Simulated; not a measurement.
## Run report: CH₈SSi, geometry relaxation (part 1 of 2)

CH₈SSi, computed with RKS PBE0-D4/def2-TZVP.

The geometry is a transition state displaced along its imaginary mode. The reaction was set up to form Si1–H7 and S2–H6 and to break Si1–S2 and H6–H7 (atoms counted from 1 in the order of the input); sticks are drawn by distance alone. Figures and captions count atoms from 1; the log counts them from 0 in places.

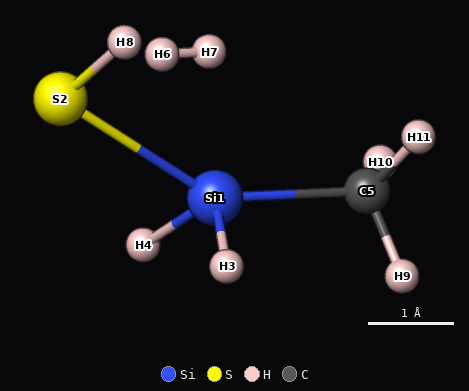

Figure 1. The starting structure (ball-and-stick view, seen at a tilt; atoms are numbered from 1 in the order of the input).

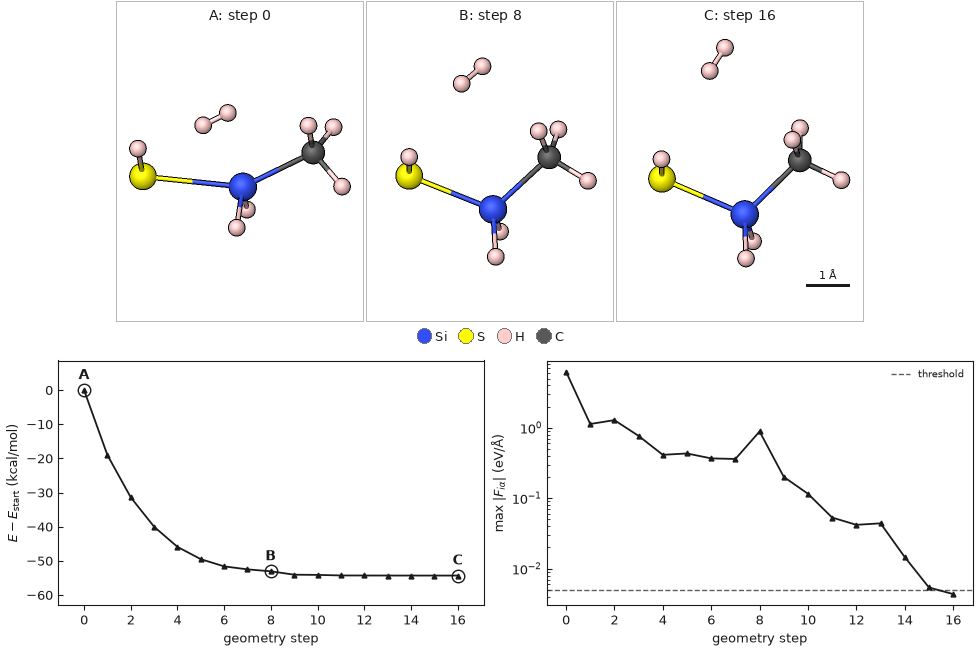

Figure 2. Frames of the relaxation (ball-and-stick view, seen at a tilt) above the curves, on which the letters mark them (the first geometry is step 0 here and step 1 in the log).

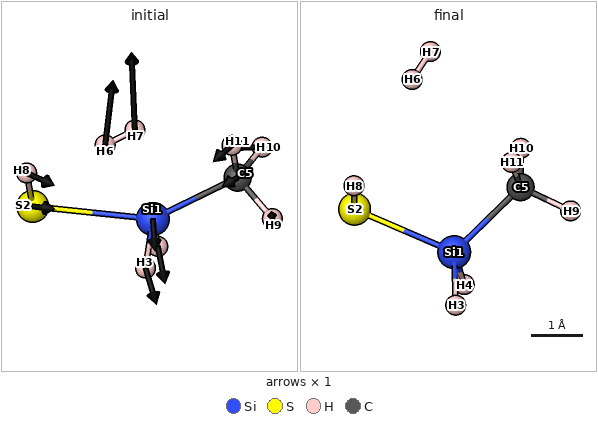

Figure 3. Before (left) and after (right) the relaxation, at one scale (ball-and-stick view, seen at a tilt). The black arrows give the displacements, at true length. Over 16 geometry steps the energy falls by 54.3 kcal/mol. The largest force component goes from 6.3 to 0.0044 eV/Å. H7 moves most after the best rigid fit: 1.89 Å. By element the largest moves are H 1.89 Å, Si 0.70 Å, S 0.53 Å, C 0.39 Å. Among the contacts that change: Si1–S2 2.391 → 2.144 Å, H6–H7 0.656 → 0.748 Å, Si1–H3 1.436 → 1.487 Å, Si1–C5 1.914 → 1.864 Å. Among the angles that change: S2–Si1–C5 147.0° → 112.6°, S2–Si1–H3 91.0° → 110.0°, S2–Si1–H4 92.4° → 103.5°. (Atoms are counted from 1 in the order of the input.)

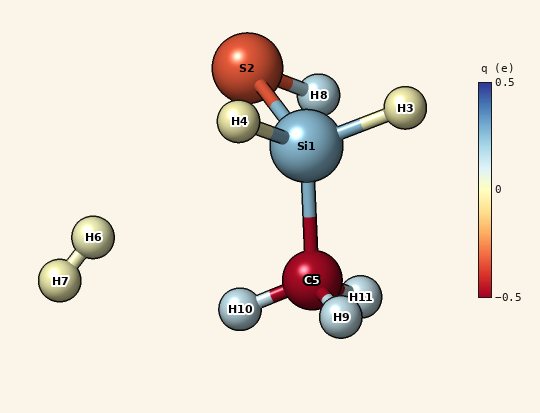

Figure 4. Mulliken charges, as the colour of each atom (ball-and-stick view, seen at a tilt; atoms are numbered from 1 in the order of the input; Mulliken charges depend strongly on the basis). By element: Si +0.25, S −0.33, H −0.02 to +0.16 and C −0.48 e.

The input and output of the run follow.

The input
```yaml
crystal:
  periodic: [false, false, false]
  atoms:
    - {symbol: Si, position_ang: [-0.424887, -0.437868, 0.127757]}
    - {symbol: S, position_ang: [1.043140, -2.027250, 1.144933]}
    - {symbol: H, position_ang: [-0.829406, -1.403303, -0.855903]}
    - {symbol: H, position_ang: [-1.275364, -0.353352, 1.343692]}
    - {symbol: C, position_ang: [-0.587765, 1.201877, -0.845941]}
    - {symbol: H, position_ang: [1.059936, -0.074142, 1.215856]}
    - {symbol: H, position_ang: [0.971617, 0.540161, 1.004830]}
    - {symbol: H, position_ang: [1.940769, -2.004322, 0.142553]}
    - {symbol: H, position_ang: [-1.529664, 1.150589, -1.404850]}
    - {symbol: H, position_ang: [-0.585287, 2.122714, -0.272907]}
    - {symbol: H, position_ang: [0.216811, 1.284893, -1.599920]}
basis:
  gaussian: {orbitals: def2-TZVP}
hamiltonian: {xc: pbe0, dispersion: d4}
relax: {f_tol: 0.005, max_steps: 200}
```

Launch command:
```bash
dft run in.yaml --threads 4 --pin off --events-out ev --progress --plain --max-ram 9574MiB
```

What the program printed
```
Functional definition: PBE0
  name "PBE0"
  cite "Adamo & Barone, J. Chem. Phys. 110, 6158 (1999) doi:10.1063/1.478522"
  cite "Perdew, Burke & Ernzerhof, Phys. Rev. Lett. 77, 3865 (1996) doi:10.1103/PhysRevLett.77.3865"
  parent pbe
  parameter a = 0.25
  parameter kappa = 0.804
  parameter beta = 0.06672455060314922
  exchange = (1 - a)*pbe_x(kappa = kappa, mu = beta*pi^2/3) + a*exact_x
  correlation = pbe_c(beta = beta)
1071 factors; their error is unknown
mean field evaluation 1: about -19865.7257 eV, gradient 4.7e1 eV
mean field evaluation 2: about -19863.9981 eV, gradient 5.0e1 eV
mean field evaluation 4: about -19870.7802 eV, gradient 1.7e0 eV
mean field evaluation 8: about -19870.7870 eV, gradient 1.1e-1 eV
mean field evaluation 16: about -19870.8360 eV, gradient 1.3e-4 eV
mean field -19870.83595635 eV, -730.2397524595 hartree, gradient 5.4e-5 eV, S^2 0.000000; 0 other end points of the search recorded, 0 dependent functions left out
the calculation of the forces begins
reference -19870.83598731 eV, -730.2397535974 hartree; 22, 22 occupied and 131, 131 virtual orbitals, 1071 factors
relax step   1: F+E_penalty+E_count = -19871.01074302 eV  Δ(F+E_penalty+E_count) = +0.000e0 eV  max|allowed force component| = 6.273e0 eV/Å  Δτ_max = 0.0000 Å  (28 SCF iters, accepted)
these checks for a lower state are left out or cut short: starts, cluster_reference, orbital_swaps, neighbouring_geometries, increment
1071 factors; their error is unknown
mean field -19871.65920556 eV, -730.2700063098 hartree, gradient 2.3e-5 eV, S^2 0.000000; 0 other end points of the search recorded, 0 dependent functions left out
[... from here on the field's lines of each further geometry are left out, up to the last ...]
relax step   2: F+E_penalty+E_count = -19871.83508320 eV  Δ(F+E_penalty+E_count) = -8.243e-1 eV  max|allowed force component| = 1.132e0 eV/Å  Δτ_max = 0.1947 Å  (27 SCF iters, accepted)
relax step   3: F+E_penalty+E_count = -19872.37204926 eV  Δ(F+E_penalty+E_count) = -5.370e-1 eV  max|allowed force component| = 1.286e0 eV/Å  Δτ_max = 0.1950 Å  (28 SCF iters, accepted)
relax step   4: F+E_penalty+E_count = -19872.74481703 eV  Δ(F+E_penalty+E_count) = -3.728e-1 eV  max|allowed force component| = 7.673e-1 eV/Å  Δτ_max = 0.1938 Å  (27 SCF iters, accepted)
relax step   5: F+E_penalty+E_count = -19873.00054325 eV  Δ(F+E_penalty+E_count) = -2.557e-1 eV  max|allowed force component| = 4.136e-1 eV/Å  Δτ_max = 0.1950 Å  (27 SCF iters, accepted)
relax step   6: F+E_penalty+E_count = -19873.15665420 eV  Δ(F+E_penalty+E_count) = -1.561e-1 eV  max|allowed force component| = 4.322e-1 eV/Å  Δτ_max = 0.1982 Å  (28 SCF iters, accepted)
relax step   7: F+E_penalty+E_count = -19873.24814397 eV  Δ(F+E_penalty+E_count) = -9.149e-2 eV  max|allowed force component| = 3.680e-1 eV/Å  Δτ_max = 0.2000 Å  (27 SCF iters, accepted)
relax step   8: F+E_penalty+E_count = -19873.28612480 eV  Δ(F+E_penalty+E_count) = -3.798e-2 eV  max|allowed force component| = 3.611e-1 eV/Å  Δτ_max = 0.2000 Å  (27 SCF iters, accepted)
relax step   9: F+E_penalty+E_count = -19873.31068095 eV  Δ(F+E_penalty+E_count) = -2.456e-2 eV  max|allowed force component| = 8.873e-1 eV/Å  Δτ_max = 0.1962 Å  (28 SCF iters, accepted)
relax step  10: F+E_penalty+E_count = -19873.35378354 eV  Δ(F+E_penalty+E_count) = -4.310e-2 eV  max|allowed force component| = 2.012e-1 eV/Å  Δτ_max = 0.2000 Å  (27 SCF iters, accepted)
relax step  11: F+E_penalty+E_count = -19873.35630996 eV  Δ(F+E_penalty+E_count) = -2.526e-3 eV  max|allowed force component| = 1.157e-1 eV/Å  Δτ_max = 0.1155 Å  (27 SCF iters, accepted)
relax step  12: F+E_penalty+E_count = -19873.36343454 eV  Δ(F+E_penalty+E_count) = -7.125e-3 eV  max|allowed force component| = 5.322e-2 eV/Å  Δτ_max = 0.1118 Å  (28 SCF iters, accepted)
relax step  13: F+E_penalty+E_count = -19873.36394441 eV  Δ(F+E_penalty+E_count) = -5.099e-4 eV  max|allowed force component| = 4.195e-2 eV/Å  Δτ_max = 0.1342 Å  (27 SCF iters, accepted)
relax step  14: F+E_penalty+E_count = -19873.36449905 eV  Δ(F+E_penalty+E_count) = -5.546e-4 eV  max|allowed force component| = 4.406e-2 eV/Å  Δτ_max = 0.0314 Å  (28 SCF iters, accepted)
relax step  15: F+E_penalty+E_count = -19873.36469069 eV  Δ(F+E_penalty+E_count) = -1.916e-4 eV  max|allowed force component| = 1.461e-2 eV/Å  Δτ_max = 0.0182 Å  (28 SCF iters, accepted)
relax step  16: F+E_penalty+E_count = -19873.36472403 eV  Δ(F+E_penalty+E_count) = -3.334e-5 eV  max|allowed force component| = 5.413e-3 eV/Å  Δτ_max = 0.0033 Å  (21 SCF iters, accepted)
the calculation of the forces begins
reference -19873.19731694 eV, -730.3265308607 hartree; 22, 22 occupied and 131, 131 virtual orbitals, 1071 factors
relax step  17: F+E_penalty+E_count = -19873.36473112 eV  Δ(F+E_penalty+E_count) = -7.088e-6 eV  max|allowed force component| = 4.360e-3 eV/Å  Δτ_max = 0.0026 Å  (21 SCF iters, accepted)
1071 factors; their error is unknown
mean field -19873.19728288 eV, -730.3265296091 hartree, gradient 1.3e-5 eV, S^2 0.000000; 1 other end points of the search recorded, 0 dependent functions left out
the calculation of the forces begins
reference -19873.19731694 eV, -730.3265308607 hartree; 22, 22 occupied and 131, 131 virtual orbitals, 1071 factors
Total energy: -19873.36476518 eV, -730.3326844698 hartree
Atom 0 at    -0.883542    -0.886176    -0.147024 Å, force    -0.000187    -0.000208    -0.001259 eV/Å
Atom 1 at     0.843758    -1.757096     0.778066 Å, force    -0.000247     0.000592     0.001863 eV/Å
Atom 2 at    -1.419694    -1.801974    -1.189078 Å, force     0.000524     0.000036     0.000735 eV/Å
Atom 3 at    -1.862363    -0.790035     0.965548 Å, force     0.000262     0.000114    -0.000163 eV/Å
Atom 4 at    -0.530359     0.785976    -0.891580 Å, force    -0.000425    -0.004360    -0.001997 eV/Å
Atom 5 at     1.770566     1.083552     1.884053 Å, force     0.000318     0.001369     0.000394 eV/Å
Atom 6 at     1.896786     1.788045     2.100338 Å, force     0.000039    -0.001721    -0.000613 eV/Å
Atom 7 at     1.563392    -1.811472    -0.355566 Å, force    -0.000021     0.000050    -0.000769 eV/Å
Atom 8 at    -1.441599     1.205917    -1.326507 Å, force     0.000557     0.001940     0.000390 eV/Å
Atom 9 at    -0.154602     1.476115    -0.134061 Å, force    -0.000374     0.000740     0.001309 eV/Å
Atom 10 at     0.217556     0.707145    -1.684090 Å, force    -0.000446     0.001449     0.000109 eV/Å
Dipole moment:    -0.035336     0.205645    -0.295921 e Å
```

Trajectory as extended XYZ (Å, eV, eV/Å), 17 frames, from step=1 to step=17
```
11
Properties=species:S:1:pos:R:3:forces:R:3 step=1 energy=-19871.01074
Si   -0.4249   -0.4379    0.1278   -0.2658  -0.6793   0.6766
S     1.0431   -2.0272    1.1449   -0.5824  -0.3191  -0.8095
H    -0.8294   -1.4033   -0.8559   -0.6395  -0.6032  -0.7374
H    -1.2754   -0.3534    1.3437   -0.0467   0.0042  -0.1560
C    -0.5878    1.2019   -0.8459    0.9982  -0.4384  -0.2396
H     1.0599   -0.0741    1.2159    1.2700  -4.0206   2.0347
H     0.9716    0.5402    1.0048   -0.5598   6.2732  -1.4697
H     1.9408   -2.0043    0.1426    0.0136  -0.0349   0.0566
H    -1.5297    1.1506   -1.4048    0.0325  -0.2254   0.1373
H    -0.5853    2.1227   -0.2729    0.0536   0.0522   0.3208
H     0.2168    1.2849   -1.5999   -0.2737  -0.0088   0.1864
11
Properties=species:S:1:pos:R:3:forces:R:3 step=2 energy=-19871.83508
Si   -0.4454   -0.4930    0.1331   -0.0806  -0.7760  -0.0491
S     0.9858   -2.0811    1.0655   -0.3724   0.4906  -0.6165
H    -0.9049   -1.4337   -0.8906   -0.5501  -0.2170  -0.2981
H    -1.2995   -0.3655    1.3368   -0.0946  -0.0438  -0.0690
C    -0.5406    1.1618   -0.8276    0.4204  -0.2872  -0.1175
H     1.1116    0.0300    1.2334    0.5326   0.1089   0.5046
H     0.9508    0.7329    1.0230    0.1091   1.1320   0.1523
H     1.9545   -2.0139    0.1314   -0.1010  -0.0275   0.0184
H    -1.4958    1.1130   -1.3696    0.0787  -0.1592   0.1244
H    -0.5514    2.0796   -0.2377    0.1058  -0.1337   0.2141
H     0.2348    1.2700   -1.5976   -0.0478  -0.0871   0.1362
11
Properties=species:S:1:pos:R:3:forces:R:3 step=3 energy=-19872.37205
Si   -0.4888   -0.5743    0.0925   -0.2722  -0.3511  -0.3349
S     0.9395   -2.0236    0.9883    0.0336   0.2144  -0.3573
H    -1.0530   -1.4704   -0.9431   -0.3584  -0.0465  -0.0052
H    -1.3313   -0.4005    1.3038   -0.0979  -0.1021  -0.1025
C    -0.5044    1.1042   -0.8249    0.1704  -0.1506   0.0827
H     1.2198    0.1671    1.3202   -0.0415   1.2860   0.0351
H     0.9901    0.8929    1.1235    0.4850  -0.3936   0.4876
H     1.9419   -2.0079    0.0850   -0.2184   0.0352  -0.0181
H    -1.4689    1.0812   -1.3541    0.1081  -0.1026   0.0933
H    -0.5064    2.0030   -0.1974    0.1163  -0.2854   0.0683
H     0.2614    1.2283   -1.5938    0.0751  -0.1035   0.0509
```

Time and hardware: the PBE0-D4/def2-TZVP run behind this (11 atoms in its input) took 26 s of wall time on 4 threads of Arm Neoverse V2. The host was shared, so the time is rough. The program was a development build.
